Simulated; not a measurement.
Geometry relaxation, with input and output: W12H3CCl (part 1 of 5)

System: W12H3CCl (slab, 17 atoms in the cell).
Method: DFT PBE+D3(BJ), scalar-relativistic, plane waves, PAW, no spin polarisation.

The structure derives from an entry of the Crystallography Open Database. The input holds or restrains some coordinates. Forces given for the steps count only the free coordinates. It belongs to a series of runs on one base structure; here: 1 CH3Cl a cell, inverted, over a top W site.

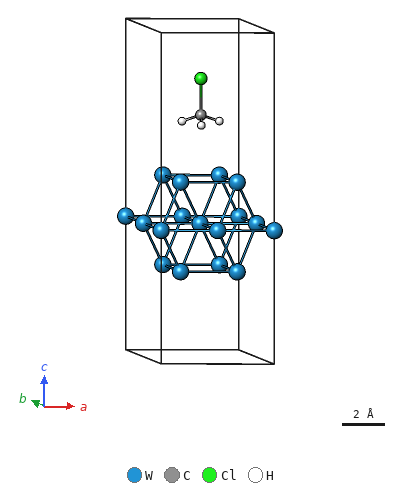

The starting structure (ball-and-stick view of the cell of the calculation, with the vacuum cut short, seen slightly off an axis). An atom can appear more than once, as a periodic image.

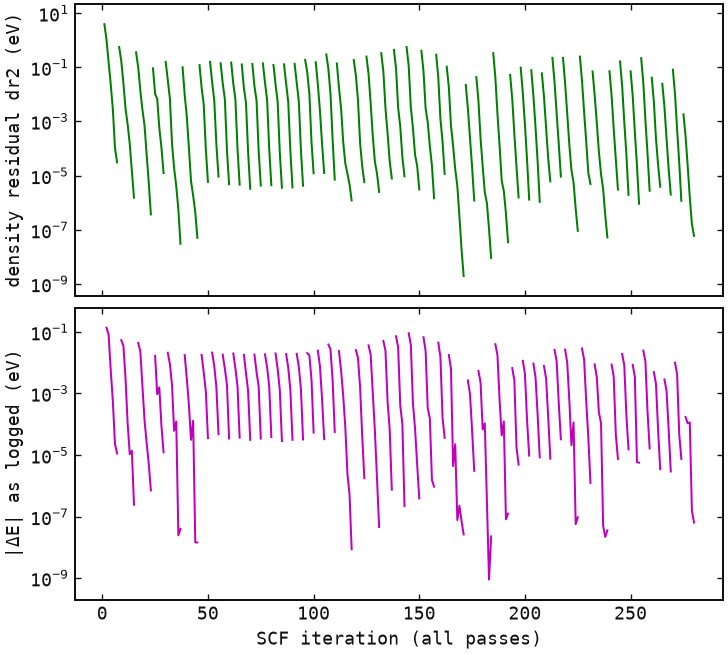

Convergence of the self-consistent field: density residual dr2 and size of the energy change against the SCF iteration. The dotted lines part the SCF passes of the relaxation: geometry steps, rejected trials and re-solves on a re-selected basis. The 47 passes take 5 to 9 iterations each, 280 in all.

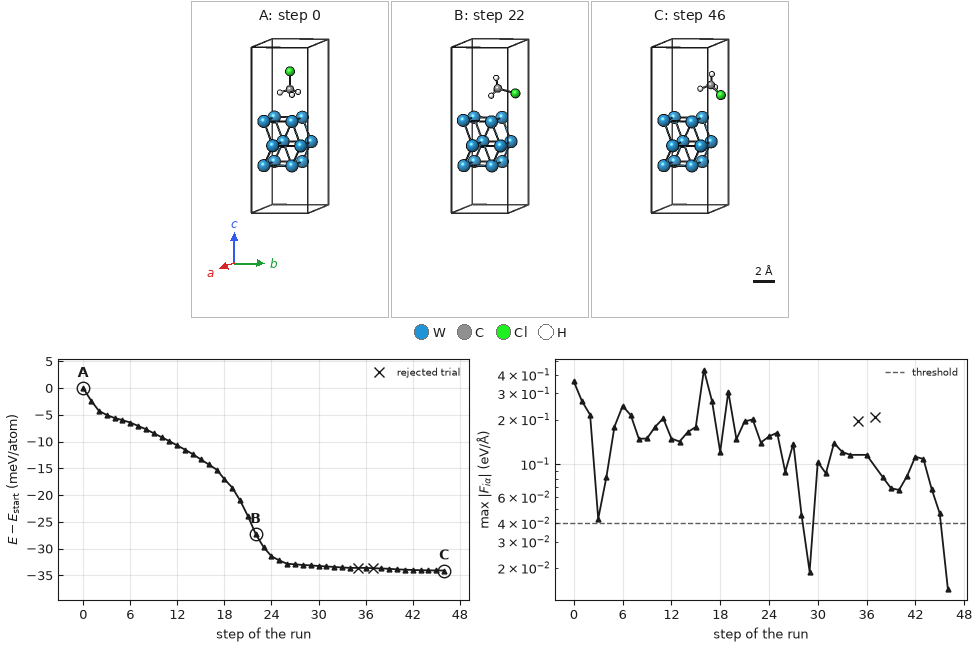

Frames of the restrained relaxation (ball-and-stick view of the cell of the calculation, with the vacuum cut short (origin shifted), seen slightly off an axis) above the curves, on which the letters mark them (the first geometry is step 0 here and step 1 in the log).

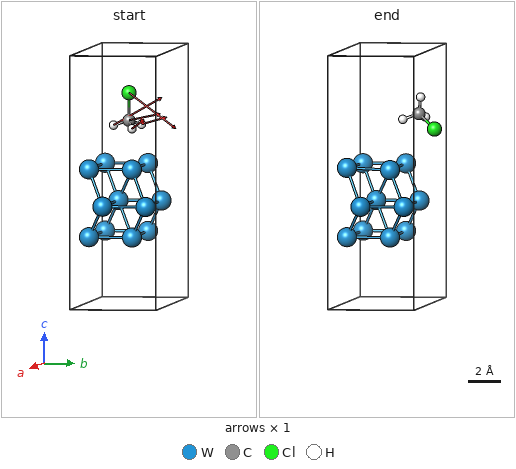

Before (left) and after (right) the restrained relaxation, at one scale (ball-and-stick view of the cell of the calculation, with the vacuum cut short (origin shifted), seen slightly off an axis). The red arrows give the displacements, at true length. After 46 geometry steps the energy has fallen by 34.1 meV per atom. Largest force component: 0.36 eV/Å at the start, 0.014 eV/Å at the end. The line search rejected the trial steps at points 35, 37 (counted from 0) and went back. The atom that moves furthest is Cl14 (3.91 Å). Largest moves by element: Cl 3.91 Å, H 3.67 Å, C 2.08 Å, W 0.10 Å. The lattice vectors keep their values. Among the contacts that change: W10–Cl14 5.726 → 2.572 Å, W6–W10 2.696 → 2.786 Å, W7–W10 2.696 → 2.785 Å, C13–Cl14 1.778 → 1.821 Å. New bonds form: W10–Cl14 (5.73 → 2.57 Å). Among the angles that change: W9–W10–W9 180.0° → 174.7°, H15–C13–H16 109.5° → 112.9°, Cl14–C13–H16 109.5° → 106.4°. (Atoms are counted from 1 in the order of the input.)

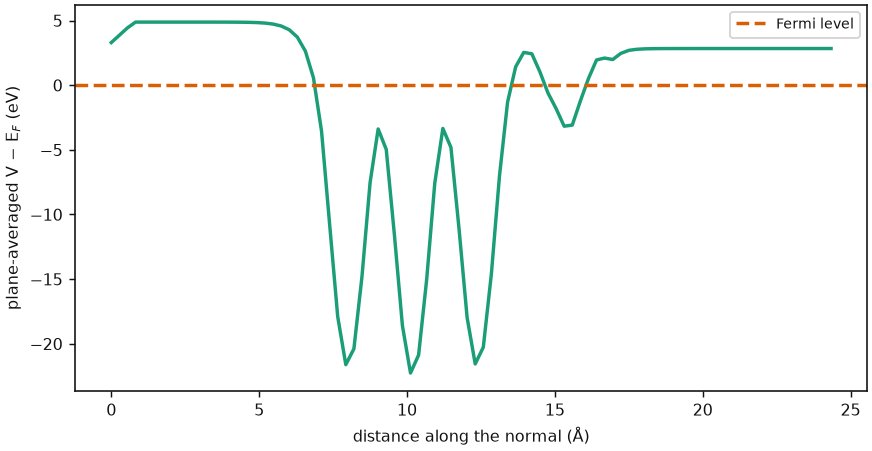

Plane average of the electrostatic potential energy of an electron across the cell, from the Fermi level. The vacuum level lies 2.84 eV above the Fermi level on the upper side and 4.88 eV on the lower.

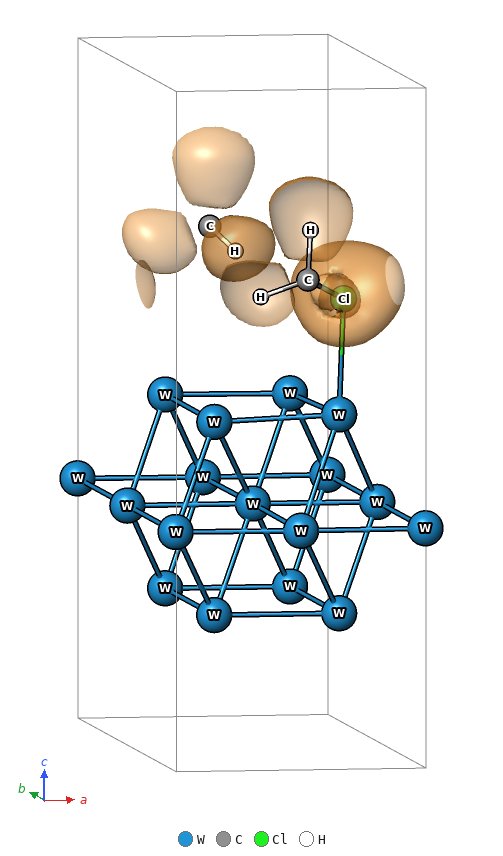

Isosurface of the electron localisation function at 0.75 (orange), seen slightly off an axis. Only the valence region is drawn (cores and ρ < 0.01 e/Å³ removed). Sticks mark near contacts. Along the contacts the grid gives the following. C–Cl (1.82 Å): the ELF peaks at about 0.85 between the atoms (localised, shared-pair bonding). The fields are those of the smooth PAW valence density.

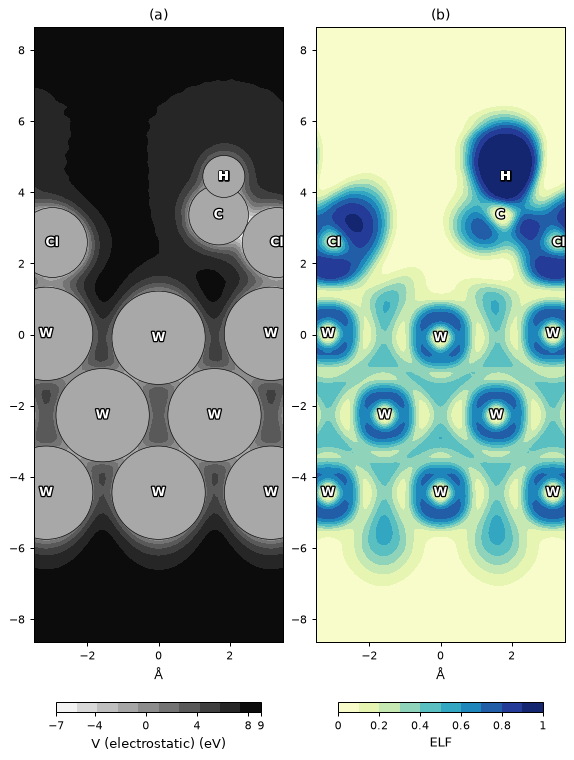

(a) electrostatic potential energy of an electron; (b) electron localisation function on the (11̄0) plane of the calculation cell, a cut from vacuum to vacuum. Grey discs, where drawn, cover atomic cores. Atoms in the plane: W, C, Cl and H. C–H (1.09 Å): the ELF climbs to about 1 towards the hydrogen (a covalent bond by its length). C–Cl (1.82 Å): the ELF peaks at about 0.85 between the atoms (localised, shared-pair bonding). W–Cl (2.57 Å): the ELF is about 0.30 at the midpoint; a polar contact without a shared pair, in a metal. W–W (2.69 Å): the ELF is about 0.40 at the midpoint; no shared electron pair. W–W (2.78 Å): the ELF is about 0.40 at the midpoint; no localised pair between them. The strong features right at W lie inside the PAW spheres (semicore, d or f shells) and say nothing about bonding.

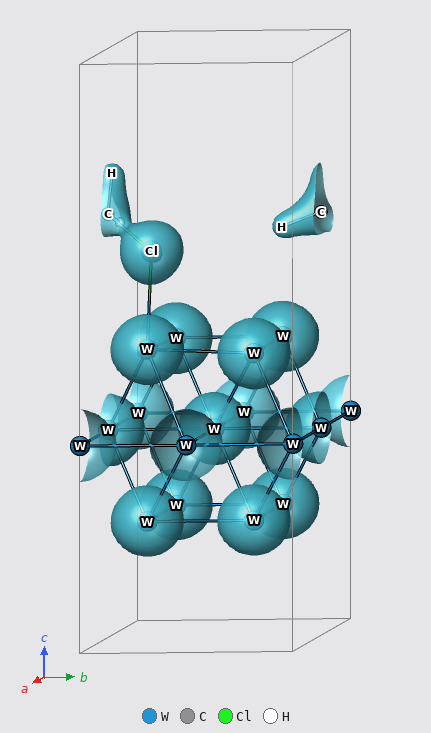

Isosurface of the valence pseudo-density at 1 e/Å³ (cyan), seen slightly off an axis. Sticks mark near contacts. At this value the density breaks into separate islands; it holds about 60 % of the electrons treated as valence (semicore included). It is pinched off along the W–Cl (2.57 Å) and W–W (2.67 Å) contacts. On the grid the lowest density along these lines, outside the cores, is 1.9 e/Å³ (C–H, 1.09 Å), 1.2 e/Å³ (C–Cl, 1.82 Å), 0.37 e/Å³ (W–Cl, 2.57 Å) and 0.48 e/Å³ (W–W, 2.67 Å).

These pictures come from the run below.

### Input
```yaml
crystal:
  lattice:
    - [5.4721979616, 0.0, 0.0]
    - [-1.8240659872, 5.1592377156, 0.0]
    - [0.0, 0.0, 24.6158309258]
  atoms:
    - { symbol: W, position: [0.25, 0.25, 0.3249941074] }
    - { symbol: W, position: [0.25, 0.75, 0.3249941074] }
    - { symbol: W, position: [0.75, 0.25, 0.3249941074] }
    - { symbol: W, position: [0.75, 0.75, 0.3249941074] }
    - { symbol: W, position: [0.5, 0.5, 0.4137763915] }
    - { symbol: W, position: [0.5, 0.0, 0.4137763915] }
    - { symbol: W, position: [0.0, 0.5, 0.4137763915] }
    - { symbol: W, position: [0.0, 0.0, 0.4137763915] }
    - { symbol: W, position: [0.75, 0.75, 0.5025311033] }
    - { symbol: W, position: [0.75, 0.25, 0.5025311033] }
    - { symbol: W, position: [0.25, 0.75, 0.5025311033] }
    - { symbol: W, position: [0.25, 0.25, 0.5025311033] }
    - { symbol: C, position: [0.5524049251, 0.6413996072, 0.6248020113] }
    - { symbol: Cl, position: [0.5524049251, 0.6413996072, 0.6970319517] }
    - { symbol: H, position: [0.4928428787, 0.4388420545, 0.6097791587] }
    - { symbol: H, position: [0.4143375287, 0.7353702072, 0.6097791587] }
    - { symbol: H, position: [0.75, 0.75, 0.6097791587] }
basis:
  ecutwfc: 420
kpoints:
  mp_grid: { grid: [4, 4, 1] }
hamiltonian:
  xc: pbe
  dispersion: d3bj
scf:
  occupations: { method: gaussian, width: 0.1 }
output:
  forces: true
  eigenvalues: true
  write_density: true
  write_potential: true
  elf: true
  volumetric_format: npy
relax:
  adjacent_minimum: "off"
  f_tol: 0.04
  max_steps: 100
  constraints: [{ sites: [0, 1, 2, 3] }]
efield:
  axis: 3
  dipole_correction: true
  ramp_width: 0.04
```

Launched with:
```bash
dft run input.yaml --threads 4 --pin off --max-ram 10240MiB --backend cpu --events-out ev --progress --plain --runs-dir out
```

### Output
```
Engine: dft, aarch64-unknown-linux-gnu
Pseudopotentials: kind: paw
Pseudopotential: W, paw, valence charge 14, recommended cutoff 420 eV (normal), W.paw
Pseudopotential: C, paw, valence charge 4, recommended cutoff 420 eV (normal), C.paw
Pseudopotential: Cl, paw, valence charge 7, recommended cutoff 420 eV (normal), Cl.paw
Pseudopotential: H, paw, valence charge 1, recommended cutoff 420 eV (normal), H.paw
Functional definition: PBE
  parameter kappa = 0.804
  parameter beta = 0.06672455060314922
  exchange = pbe_x(kappa = kappa, mu = beta*pi^2/3)
  correlation = pbe_c(beta = beta)
Crystal: 17 atoms, lattice volume = 694.963 Å³
Basis set: ecut = 420 eV, 13587 PW (Γ), exchange–correlation on 80×80×360 points (8 copies of the dense FFT grid, shifted against one another)
Bands: 110, of which v1, the nominal top of the filled ones, is band 91 counted from 1 (90 counted from 0)
Symmetry: 1 space group operations
Space group: P1 (ITA 1), of the structure as read, at distance tolerance 8.9e-5 Å
k-points: 10 of 16 (time reversal used)
Non-local potential: W, projectors of the file, l = 0: 3, l = 1: 2, l = 2: 2, l = 3: 1
Non-local potential: C, projectors of the file, l = 0: 2, l = 1: 2, l = 2: 1
Non-local potential: Cl, projectors of the file, l = 0: 2, l = 1: 2, l = 2: 2
Non-local potential: H, projectors of the file, l = 0: 2, l = 1: 1
PAW form: soft (Blöchl's): semilocal exchange-correlation on the pseudo side does not see the compensation charge
PAW one-centre angular grid: W, 590 points (default); XC on 64 Gauss nodes
PAW one-centre angular grid: C, 110 points (default); XC on 64 Gauss nodes
PAW one-centre angular grid: Cl, 110 points (default); XC on 64 Gauss nodes
PAW one-centre angular grid: H, 110 points (default); XC on 64 Gauss nodes
Initial density: superposition of atomic densities (neutral atoms: chi_scale 0, normalization atom), corrected by the library's trained network
Initial wavefunctions: pseudopotential atomic-orbital guess
Functional: x = pbe(κ = 0.804, μ = 0.2195149727645171), c = pbe(β = 0.06672455060314922)
SCF iter   1: F=—  HF=-125991.124114 eV  |F-HF|=—  |Δ(HF+E_count)|=         —  Δρ=8.43e-3  dr2=3.90e0  ethr=1.77e-3  p=-0.005 e·Å  D=-1.27e-3 V/Å  ΔV_dip=0.03 eV  dr2_dipole=7.46e-1  V_vac-E_F(+/−)=5.27/5.24 eV  ⟨swp⟩=9.0  Hψ=5273  notcnv=0
efield: sawtooth ramp at fractional position 0.9910 (placed from the atoms, in the widest stretch of the axis that holds none; the zero of the levels goes with the place), width 0.0400; the density the first Hamiltonian is built on has a dipole p = -0.005 e·Å; the dipole correction subtracts the counter field D = -1.27e-3 V/Å, which shifts the + side's vacuum level by +0.03 eV against the − side's; the planar-averaged density in the ramp window peaks in size at 2.5e-5 e/Å³
preconditioner: auto → LDOS  [metal: Δε(μ)=0.036 eV  Ē_g=5.316 eV  σ=0.100 eV  W_gap=0.20  n_scr=116 (ndim 8)  ℏωp=13.1 eV  f_vac=0.579  D(μ)=14.16/eV (n_scr^D=80)  β→1.0]
SCF iter   2: F=—  HF=-125990.987063 eV  |F-HF|=—  |Δ(HF+E_count)|=   1.37e-1  Δρ=5.94e-3  dr2=1.04e0  ethr=1.77e-3  p=-0.111 e·Å  D=-2.88e-2 V/Å  ΔV_dip=0.71 eV  dr2_dipole=3.64e-2  V_vac-E_F(+/−)=5.62/4.91 eV  ⟨swp⟩=3.0  Hψ=1483  notcnv=0  defer=102
SCF iter   3: F=—  HF=-125990.906789 eV  |F-HF|=—  |Δ(HF+E_count)|=   8.03e-2  Δρ=1.50e-3  dr2=1.55e-1  ethr=5.71e-4  p=-0.110 e·Å  D=-2.87e-2 V/Å  ΔV_dip=0.71 eV  dr2_dipole=3.67e-2  V_vac-E_F(+/−)=5.63/4.92 eV  ⟨swp⟩=2.0  Hψ=1438  notcnv=0  defer=104
SCF iter   4: F=—  HF=-125990.901011 eV  |F-HF|=—  |Δ(HF+E_count)|=   5.78e-3  Δρ=4.54e-4  dr2=2.33e-2  ethr=8.51e-5  p=-0.123 e·Å  D=-3.19e-2 V/Å  ΔV_dip=0.79 eV  dr2_dipole=8.03e-3  V_vac-E_F(+/−)=5.67/4.88 eV  ⟨swp⟩=1.4  Hψ=1432  notcnv=0  defer=86
SCF iter   5: F=—  HF=-125990.900449 eV  |F-HF|=—  |Δ(HF+E_count)|=   5.62e-4  Δρ=1.77e-4  dr2=2.82e-3  ethr=1.28e-5  p=-0.130 e·Å  D=-3.37e-2 V/Å  ΔV_dip=0.83 eV  dr2_dipole=7.45e-4  V_vac-E_F(+/−)=5.68/4.85 eV  ⟨swp⟩=1.8  Hψ=1093  notcnv=0  defer=86
SCF iter   6: F=—  HF=-125990.900472 eV  |F-HF|=—  |Δ(HF+E_count)|=   2.30e-5  Δρ=7.37e-5  dr2=1.08e-4  ethr=1.55e-6  p=-0.130 e·Å  D=-3.39e-2 V/Å  ΔV_dip=0.84 eV  dr2_dipole=5.21e-7  V_vac-E_F(+/−)=5.68/4.85 eV  ⟨swp⟩=2.0  Hψ=1283  notcnv=0  defer=86
SCF iter   7: F=-125990.900460 eV  HF=-125990.900483 eV  |F-HF|=2.33e-5  |Δ(HF+E_count)|=   1.13e-5  Δρ=4.14e-5  dr2=3.11e-5  ethr=2.20e-8  p=-0.130 e·Å  D=-3.38e-2 V/Å  ΔV_dip=0.83 eV  dr2_dipole=1.81e-6  V_vac-E_F(+/−)=5.68/4.85 eV  ⟨swp⟩=24.2  Hψ=12791  notcnv=0
SCF 1 converged in 7 iterations: F = -125990.900460 eV  dr2 = 3.11e-5
  greatest PAW one-centre occupation: 1.000 electrons in one spin orbital (limit 2), on the W atom at site 3 (counted from 0), in its partial waves of l = 0
relax step   1: F+E_penalty+E_count = -125990.90045963 eV  Δ(F+E_penalty+E_count) = +0.000e0 eV  max|allowed force component| = 3.613e-1 eV/Å  Δτ_max = 0.0000 Å  (7 SCF iters, dr2 threshold 4.00e-5 eV, accepted)
Initial density: handed on by an earlier stage of this run
Initial wavefunctions: those handed on with the density
iter 1 solved again at ethr=3.06e-4 eV; its pass at ethr=3.10e-3 eV (dr2=5.56e-1 eV) is discarded
SCF iter   1: F=—  HF=-125991.032941 eV  |F-HF|=—  |Δ(HF+E_count)|=         —  Δρ=1.08e-2  dr2=5.62e-1  ethr=3.06e-4  p=-0.130 e·Å  D=-3.38e-2 V/Å  ΔV_dip=0.83 eV  dr2_dipole=1.01e-2  V_vac-E_F(+/−)=5.69/4.86 eV  ⟨swp⟩=2.0  Hψ=3883  notcnv=0  defer=47
efield: sawtooth ramp at fractional position 0.9910 (handed on by an earlier solve), width 0.0400; the density the first Hamiltonian is built on has a dipole p = -0.130 e·Å; the dipole correction subtracts the counter field D = -3.38e-2 V/Å, which shifts the + side's vacuum level by +0.83 eV against the − side's; the planar-averaged density in the ramp window peaks in size at 1.9e-6 e/Å³
preconditioner: auto → LDOS  [metal: Δε(μ)=0.049 eV  Ē_g=5.283 eV  σ=0.100 eV  W_gap=0.27  n_scr=116 (ndim 8)  ℏωp=13.1 eV  f_vac=0.577  D(μ)=13.29/eV (n_scr^D=76)  β→1.0]
SCF iter   2: F=—  HF=-125990.978947 eV  |F-HF|=—  |Δ(HF+E_count)|=   5.40e-2  Δρ=3.75e-3  dr2=1.66e-1  ethr=3.06e-4  p=-0.168 e·Å  D=-4.38e-2 V/Å  ΔV_dip=1.08 eV  dr2_dipole=1.23e-3  V_vac-E_F(+/−)=5.93/4.85 eV  ⟨swp⟩=3.0  Hψ=1679  notcnv=0  defer=47
SCF iter   3: F=—  HF=-125990.943126 eV  |F-HF|=—  |Δ(HF+E_count)|=   3.58e-2  Δρ=1.07e-3  dr2=2.59e-2  ethr=9.09e-5  p=-0.152 e·Å  D=-3.96e-2 V/Å  ΔV_dip=0.98 eV  dr2_dipole=1.52e-3  V_vac-E_F(+/−)=5.82/4.85 eV  ⟨swp⟩=3.0  Hψ=1800  notcnv=0  defer=49
SCF iter   4: F=—  HF=-125990.940019 eV  |F-HF|=—  |Δ(HF+E_count)|=   3.11e-3  Δρ=2.98e-4  dr2=2.96e-3  ethr=1.42e-5  p=-0.150 e·Å  D=-3.90e-2 V/Å  ΔV_dip=0.96 eV  dr2_dipole=2.47e-4  V_vac-E_F(+/−)=5.81/4.85 eV  ⟨swp⟩=2.8  Hψ=1490  notcnv=0  defer=49
SCF iter   5: F=—  HF=-125990.939913 eV  |F-HF|=—  |Δ(HF+E_count)|=   1.06e-4  Δρ=1.16e-4  dr2=7.90e-4  ethr=1.63e-6  p=-0.154 e·Å  D=-4.00e-2 V/Å  ΔV_dip=0.99 eV  dr2_dipole=1.70e-4  V_vac-E_F(+/−)=5.83/4.85 eV  ⟨swp⟩=2.8  Hψ=1550  notcnv=0  defer=51
SCF iter   6: F=—  HF=-125990.939903 eV  |F-HF|=—  |Δ(HF+E_count)|=   1.07e-5  Δρ=7.48e-5  dr2=1.49e-4  ethr=4.34e-7  p=-0.154 e·Å  D=-4.01e-2 V/Å  ΔV_dip=0.99 eV  dr2_dipole=1.18e-5  V_vac-E_F(+/−)=5.83/4.85 eV  ⟨swp⟩=2.4  Hψ=1485  notcnv=0  defer=51
SCF iter   7: F=—  HF=-125990.939889 eV  |F-HF|=—  |Δ(HF+E_count)|=   1.38e-5  Δρ=2.37e-5  dr2=1.50e-5  ethr=8.20e-8  p=-0.155 e·Å  D=-4.03e-2 V/Å  ΔV_dip=0.99 eV  dr2_dipole=1.95e-6  V_vac-E_F(+/−)=5.84/4.85 eV  ⟨swp⟩=2.9  Hψ=1603  notcnv=0  defer=51
SCF iter   8: F=-125990.939888 eV  HF=-125990.939889 eV  |F-HF|=4.75e-7  |Δ(HF+E_count)|=   2.44e-7  Δρ=1.04e-5  dr2=1.54e-6  ethr=4.48e-9  p=-0.155 e·Å  D=-4.03e-2 V/Å  ΔV_dip=0.99 eV  dr2_dipole=2.33e-7  V_vac-E_F(+/−)=5.84/4.85 eV  ⟨swp⟩=22.9  Hψ=11632  notcnv=0
SCF 2 converged in 8 iterations: F = -125990.939888 eV  dr2 = 1.54e-6
relax step   2: F+E_penalty+E_count = -125990.93988824 eV  Δ(F+E_penalty+E_count) = -3.943e-2 eV  max|allowed force component| = 2.661e-1 eV/Å  Δτ_max = 0.1952 Å  (8 SCF iters, dr2 threshold 8.16e-6 eV, accepted)
[... from here on the SCF iterations and repeated set-up lines of each step are left out, up to the last step ...]
SCF 3 converged in 8 iterations: F = -125990.972680 eV  dr2 = 3.72e-7
```

The PBE+D3(BJ) relaxation behind this (17 atoms in its input) took 23 min on 4 threads of Arm Neoverse V1, with a peak memory of 2 GiB. The host was shared, and the program was a development build.
